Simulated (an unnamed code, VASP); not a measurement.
# CuCl: VASP beside the unnamed code, part 2 of 2

One calculation is typed for both programs; each brings its own data sets and cutoff. How far apart do they land?  The cell comes out of the VASP series on this material, whose earlier steps may have relaxed, scaled or displaced it; both programs get it as it stands.

VASP 6.6.1 and the unnamed code.

So far. Step 3 (VASP: band structure, LDA, spin-orbit coupling): The run ends at a pressure of -6.04 GPa, with forces up to 0.0010 eV/Å.

### Step 4. Differences

Known differences besides the PAW data sets themselves: spin-orbit coupling enters by fully relativistic files in the unnamed code and inside the spheres in VASP; the two LDA forms differ slightly; the data sets hold 26 valence electrons in the unnamed code (fully relativistic PAW (standard-fr) files) and 18 in VASP; the cutoff is 420 eV in the unnamed code and 400 eV in VASP; the unnamed code makes its cores anew for this functional, VASP keeps those of its LDA data sets. Total energies have different zeros and are not compared.

Both answers:

```
                     quantity  unnamed  VASP  difference
               pressure (GPa)   -5.85  -6.04       +0.19
gap over the path points (eV)   0.355  0.383      -0.028
```

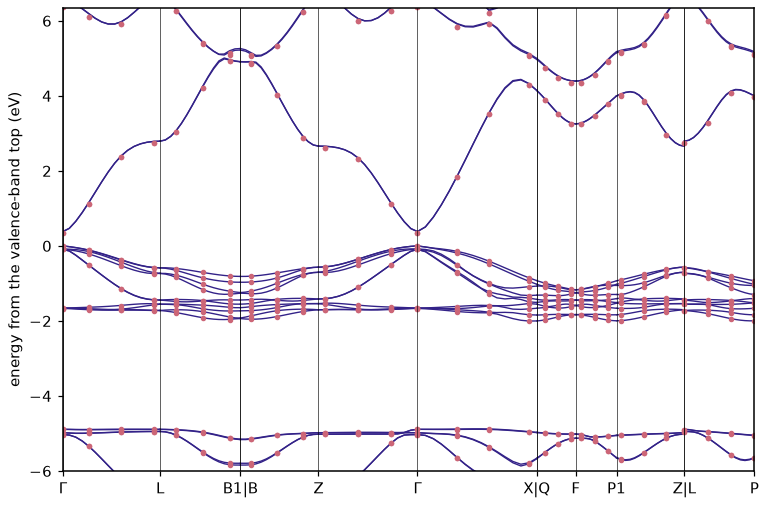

Bands from VASP (lines) and levels from the unnamed code (dots). Dots without a line are higher empty bands that the VASP plot leaves out.

Levels at points of the path, from each program's valence-band top (eV; 8 filled, then empty):

```
k (reciprocal lattice)                                                                        unnamed                                                                           VASP
     0.000 0.000 0.000    -1.66 -1.66 -0.09 -0.09 -0.08 -0.08 0.00 0.00 0.35 0.35 6.38 6.38 6.47 6.47    -1.66 -1.66 -0.09 -0.09 -0.08 -0.08 0.00 0.00 0.38 0.38 6.49 6.49 6.59 6.59
     0.133 0.000 0.000  -1.68 -1.64 -0.52 -0.51 -0.21 -0.15 -0.12 -0.11 1.13 1.13 6.09 6.10 6.67 6.67  -1.68 -1.64 -0.51 -0.51 -0.21 -0.15 -0.12 -0.11 1.15 1.15 6.19 6.20 6.79 6.79
     0.300 0.000 0.000  -1.69 -1.59 -1.14 -1.14 -0.53 -0.43 -0.38 -0.37 2.37 2.37 5.92 5.92 7.06 7.06  -1.69 -1.58 -1.14 -1.14 -0.53 -0.43 -0.38 -0.37 2.40 2.40 5.97 5.97 7.18 7.18
     0.467 0.000 0.000  -1.58 -1.55 -1.44 -1.44 -0.74 -0.71 -0.58 -0.58 2.74 2.74 6.60 6.60 7.00 7.00  -1.57 -1.54 -1.44 -1.44 -0.74 -0.71 -0.58 -0.57 2.79 2.79 6.61 6.61 7.11 7.11
    0.500 0.051 -0.051  -1.57 -1.56 -1.48 -1.43 -0.84 -0.78 -0.65 -0.60 3.03 3.03 6.25 6.27 7.03 7.07  -1.57 -1.55 -1.48 -1.43 -0.84 -0.78 -0.65 -0.60 3.07 3.07 6.29 6.31 7.12 7.16
    0.500 0.135 -0.135  -1.68 -1.58 -1.47 -1.46 -1.17 -1.02 -0.85 -0.71 4.20 4.22 5.38 5.40 6.80 6.83  -1.68 -1.58 -1.47 -1.46 -1.16 -1.02 -0.85 -0.71 4.25 4.27 5.42 5.43 6.87 6.90
    0.500 0.220 -0.220  -1.74 -1.64 -1.55 -1.44 -1.29 -1.21 -0.96 -0.80 4.92 4.93 5.10 5.14 7.02 7.08  -1.74 -1.64 -1.54 -1.44 -1.29 -1.21 -0.96 -0.80 4.96 4.97 5.17 5.20 7.08 7.14
     0.714 0.500 0.286  -1.73 -1.62 -1.54 -1.43 -1.28 -1.21 -0.96 -0.81 4.86 4.87 5.07 5.10 6.87 6.92  -1.72 -1.62 -1.53 -1.43 -1.27 -1.21 -0.96 -0.81 4.90 4.92 5.12 5.16 6.93 6.99
     0.632 0.500 0.368  -1.65 -1.57 -1.45 -1.43 -1.12 -1.00 -0.86 -0.72 4.02 4.03 5.32 5.33 6.84 6.88  -1.64 -1.56 -1.45 -1.43 -1.12 -1.00 -0.86 -0.72 4.07 4.08 5.36 5.37 6.91 6.94
     0.549 0.500 0.451  -1.54 -1.54 -1.46 -1.40 -0.79 -0.76 -0.63 -0.61 2.88 2.88 6.22 6.25 6.96 6.99  -1.54 -1.54 -1.46 -1.40 -0.79 -0.76 -0.63 -0.61 2.93 2.93 6.28 6.30 7.06 7.10
```

Among the levels compared (up to four filled and three empty ones at each point), filled levels agree within 6 meV and empty ones within 120 meV. The unnamed code's pressure holds a Pulay correction of 0.04 GPa; VASP's holds none.

### Step 5. VASP: single point, LDA, spin-orbit coupling

A single point gives forces, pressure and levels at one fixed geometry, so differences don't come from the geometry; what else differs is listed under the comparison.

Contents of INCAR:

```
SYSTEM = CuCl
PREC = Accurate
ENCUT = 400
EDIFF = 1E-08
NELM = 100
ISMEAR = 0
SIGMA = 0.02
LREAL = .FALSE.
ALGO = Normal
GGA = CA
LNONCOLLINEAR = .TRUE.
MAGMOM = 0 0 0 0 0 0
NBANDS = 30
GGA_COMPAT = .FALSE.
LASPH = .TRUE.
LSORBIT = .TRUE.
LMAXMIX = 4
LORBIT = 11
LWAVE = .FALSE.
LCHARG = .FALSE.
KPAR = 4
```

Contents of POSCAR:

```
CuCl
1.0
    1.9171590450      1.1068722900      3.0685600000
   -1.9171590450      1.1068722900      3.0685600000
    0.0000000000     -2.2137445810      3.0685600000
Cu Cl
1 1
Direct
    0.9896649830      0.9896649830      0.9896649830
    0.2433350170      0.2433350170      0.2433350170
```

Contents of KPOINTS:

```
Automatic mesh
0
Gamma
10 10 10
0 0 0
```

Contents of KPOINTS_OPT:

```
points round the band edges
26
Reciprocal
  0.0000000000   0.0000000000   0.0000000000 1
  0.0000000000   0.0000000000   0.0000000000 1
 -0.0024410027   0.0024410027  -0.0000000000 1
  0.0024410027  -0.0024410027   0.0000000000 1
 -0.0014093136  -0.0014093136   0.0028186271 1
  0.0014093136   0.0014093136  -0.0028186271 1
 -0.0039070119  -0.0039070119  -0.0039070119 1
  0.0039070119   0.0039070119   0.0039070119 1
 -0.0091537602   0.0091537602  -0.0000000000 1
  0.0091537602  -0.0091537602   0.0000000000 1
 -0.0052849259  -0.0052849259   0.0105698518 1
  0.0052849259   0.0052849259  -0.0105698518 1
 -0.0146512948  -0.0146512948  -0.0146512948 1
  0.0146512948   0.0146512948   0.0146512948 1
 -0.0024410027   0.0024410027  -0.0000000000 1
  0.0024410027  -0.0024410027   0.0000000000 1
 -0.0014093136  -0.0014093136   0.0028186271 1
  0.0014093136   0.0014093136  -0.0028186271 1
 -0.0039070119  -0.0039070119  -0.0039070119 1
  0.0039070119   0.0039070119   0.0039070119 1
 -0.0091537602   0.0091537602  -0.0000000000 1
  0.0091537602  -0.0091537602   0.0000000000 1
 -0.0052849259  -0.0052849259   0.0105698518 1
  0.0052849259   0.0052849259  -0.0105698518 1
 -0.0146512948  -0.0146512948  -0.0146512948 1
  0.0146512948   0.0146512948   0.0146512948 1
```

Potentials, in the order of the species: Cu and Cl (LDA family, release 64).

On the command line:

```console
mpirun -np 4 vasp_ncl
```

Numbers of over 12 decimals in the logs are rounded to 6 here.

The program printed:

```text
[... set-up lines as in an earlier step ...]
 entering main loop
       N       E                     dE             d eps       ncg     rms          rms(c)
[... 11 cycles as in an earlier step ...]
DAV:  12    -0.774120541447E+01   -0.91682E-06   -0.79904E-06 18082   0.320E-02    0.846E-03
DAV:  13    -0.774120535856E+01    0.55914E-07   -0.52811E-07 21146   0.134E-02    0.286E-03
DAV:  14    -0.774120534874E+01    0.98128E-08   -0.14022E-07 19690   0.884E-03    0.733E-04
DAV:  15    -0.774120535020E+01   -0.14550E-08   -0.32043E-08 14666   0.136E-03
   1 F= -.77412054E+01 E0= -.77412054E+01  d E =-.490438E-16  mag=    -0.0000    -0.0000     0.0000
 Start KPOINTS_OPT (optional k-point list driver)
k-point batch [1-26\26]
       N       E                     dE             ncg
DAV:   1     0.483209505534E+04    0.39978E+04     1566
DAV:   2     0.122806027752E+04   -0.36040E+04     1566
DAV:   3     0.710644545223E+03   -0.51742E+03     1922
DAV:   4     0.678611579639E+03   -0.32033E+02     1962
[...]
DAV:   8     0.677424223883E+03   -0.25071E-04     2102
DAV:   9     0.677424222846E+03   -0.10361E-05     1896
DAV:  10     0.677424222845E+03   -0.14832E-08     1230
```

OUTCAR, selected parts (step 5):

```text
  Total       -1.5234691     -1.5234691     -1.2902793      0.0000000      0.0000000      0.0000000
  in kB      -62.4744883    -62.4744882    -52.9118299      0.0000000      0.0000000      0.0000000
  external PRESSURE =     -59.2869355 kB  Pullay stress =       0.0000000 kB

 POSITION                                       TOTAL-FORCE (eV/Angst)
 -----------------------------------------------------------------------------------
      0.00000     -0.00000      9.11054         0.000000     -0.000000      0.000959
      0.00000     -0.00000      2.24006         0.000000      0.000000     -0.000959
 -----------------------------------------------------------------------------------
    total drift:                               -0.000000     -0.000000     -0.000465

  FREE ENERGIE OF THE ION-ELECTRON SYSTEM (eV)
  ---------------------------------------------------
  free  energy   TOTEN  =        -7.7412053502 eV

  energy  without entropy=       -7.7412053502  energy(sigma->0) =       -7.74120535

 magnetization (x)
# of ion       s       p       d       tot
------------------------------------------
    1        0.000   0.000   0.000   0.000
    2       -0.000   0.000   0.000  -0.000
--------------------------------------------------
tot          0.000   0.000   0.000   0.000

 magnetization (y)
# of ion       s       p       d       tot
------------------------------------------
    1        0.000  -0.000   0.000  -0.000
    2       -0.000  -0.000   0.000  -0.000
--------------------------------------------------
tot         -0.000  -0.000   0.000  -0.000

[... 3 parts as in an earlier step ...]

[... 1 further part left out ...]
[key lines of the parts left out:]
E-fermi :   3.8363
```

The run ends at a pressure of -5.93 GPa, with forces up to 9.6e-4 eV/Å.

### Step 6. The unnamed code: single point, LDA, spin-orbit coupling

The same cell, functional (in two slightly different forms), mesh and smearing now go to the unnamed code, which takes its cutoff from its data sets.

The cell comes out of the VASP series on this material, whose earlier steps may have relaxed, scaled or displaced it; both programs get it as it stands.

Contents of input.yaml:

```yaml
crystal:
  lattice:
    - [1.917159045, 1.10687229, 3.06856]
    - [-1.917159045, 1.10687229, 3.06856]
    - [0.0, -2.213744581, 3.06856]
  atoms:
    - { symbol: Cu, position: [0.989664983, 0.989664983, 0.989664983] }
    - { symbol: Cl, position: [0.243335017, 0.243335017, 0.243335017] }
hamiltonian:
  xc: lda
  pseudopotentials: { kind: paw_fr }
magnetization:
  noncollinear: true
  spin_orbit: true
kpoints:
  mp_grid: { grid: [10, 10, 10] }
scf:
  occupations: { method: gaussian, width: 0.02 }
  n_extra_bands: 8
output:
  forces: true
  stress: true
  eigenvalues: true
  write_density: true
  write_potential: true
  elf: true
  volumetric_format: npy
```

On the command line:

```console
dft run input.yaml --threads 2 --pin off --max-ram 4608MiB --backend cpu --events-out ev --progress --plain --runs-dir out
```

The program printed:

```text
[...]
Crystal: 2 atoms, lattice volume = 39.070 Å³
Basis set: ecut = 420 eV, 749 PW (Γ)
Bands: 34, of which v1, the nominal top of the filled ones, is band 26 counted from 1 (25 counted from 0)
Symmetry: 6 space group operations + 6 with time reversal
[...]
k-points: 116 of 1000 (time reversal used)
[...]
k-point 0: bands = [... 22 lower, 7.1089, 7.1089, 7.1902, 7.1902, 7.5452, 7.5452, 13.5663, 13.5663, ... 4 higher]
  k-point 1: bands = [... 22 lower, 7.0226, 7.0720, 7.1127, 7.1173, 8.0565, 8.0579, 13.4062, 13.4113, ... 4 higher]
  k-point 2: bands = [... 22 lower, 6.8611, 6.9451, 6.9801, 6.9880, 8.8711, 8.8722, 13.0794, 13.0834, ... 4 higher]
  k-point 115: bands = [... 22 lower, 6.4856, 6.4856, 6.6214, 6.6214, 9.8084, 9.8084, 13.9612, 13.9612, ... 4 higher]
[key lines of the parts left out:]
SCF converged after 8 iterations
Magnetization: |M| = 0.0000 μB,  M = (+0.0000, +0.0000, +0.0000) μB
Free energy (F): -7600.848345 eV
Fermi energy:    7.367721 eV
P = ⅓ Tr σ = -5.8493 GPa (-58.493 kbar)
```

Wall time 43 s (2 threads of Arm Neoverse N1, shared host); peak memory 0.58 GiB.

The run ends at a pressure of -5.85 GPa, with forces up to 0.0021 eV/Å.

### Step 7. Comparison

Both answers:

```
              quantity  unnamed  VASP  difference
        pressure (GPa)   -5.85  -5.93       +0.08
gap on the k mesh (eV)   0.355  0.383      -0.028
```

The unnamed code's pressure holds a Pulay correction of 0.04 GPa; VASP's holds none.

### Step 8. Outcome

| Property | Result |
| --- | --- |
| difference in gap over the path points (band structure, LDA, spin-orbit coupling) | -0.028 eV |
| difference in gap on the k mesh (single point, LDA, spin-orbit coupling) | -0.028 eV |

In words: The difference in gap on the k mesh is -0.028 eV (single point, LDA, spin-orbit coupling), within the 0.08 eV picked in this series as the mark of a large difference. 4 further runs on this material are not shown. Differences of this kind measure data sets and numerical settings, not the functional's error against experiment.

[Lines on the potential files, build, host, timing and source positions are cut from VASP's logs without a mark.]

[Logs are printed without paths, hosts, clocks, repeated set-up lines and the standing remarks that a program may print on its own settings, such as how far it seeks lower states.]

[Hosts, paths, dates, database ids (printed as entryN), source tags and the programs' standing remarks are cut or masked in the printed files.]
